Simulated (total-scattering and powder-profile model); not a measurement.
# The size of a Si₃N₄ particle from small-angle scattering

A sphere 2.4 nm across, with 927 atoms, was cut from crystalline Si₃N₄, and its scattering of X-rays was summed over all pairs of atoms. It lies in vacuum.

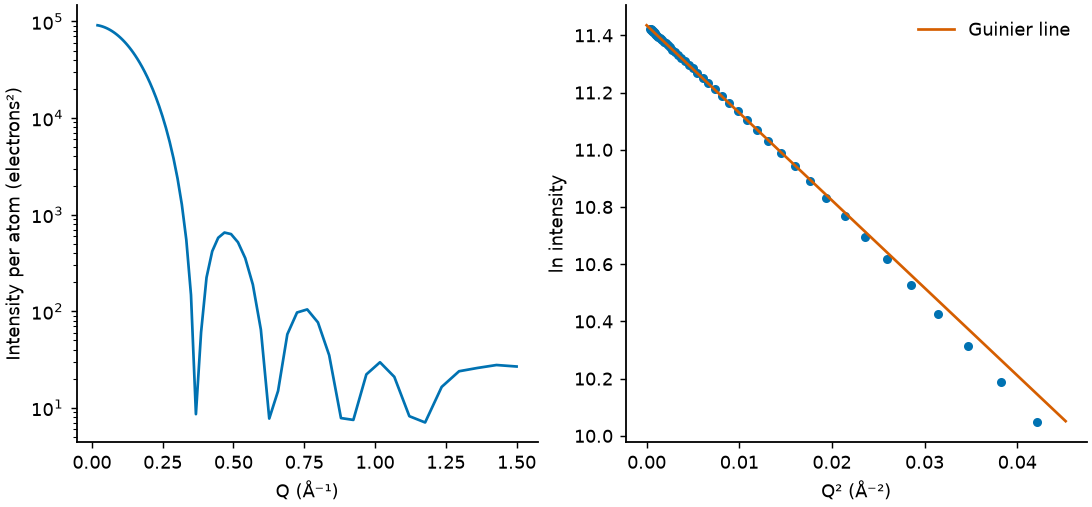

At small Q the intensity follows exp(−Q²R_g²/3). The slope of ln I against Q² is −30.6 Å², so R_g = √(3 × 30.6) = 9.6 Å; the atoms' positions give 9.4 Å. For a smooth sphere R_g = √(3/5) R, 9.3 Å for the radius of 12 Å. The first minimum, at 0.37 Å⁻¹, tells the size too: a sphere has it where QR = 4.49, so R = 12.2 Å.

Unless a measurement is named, the values are calculated.
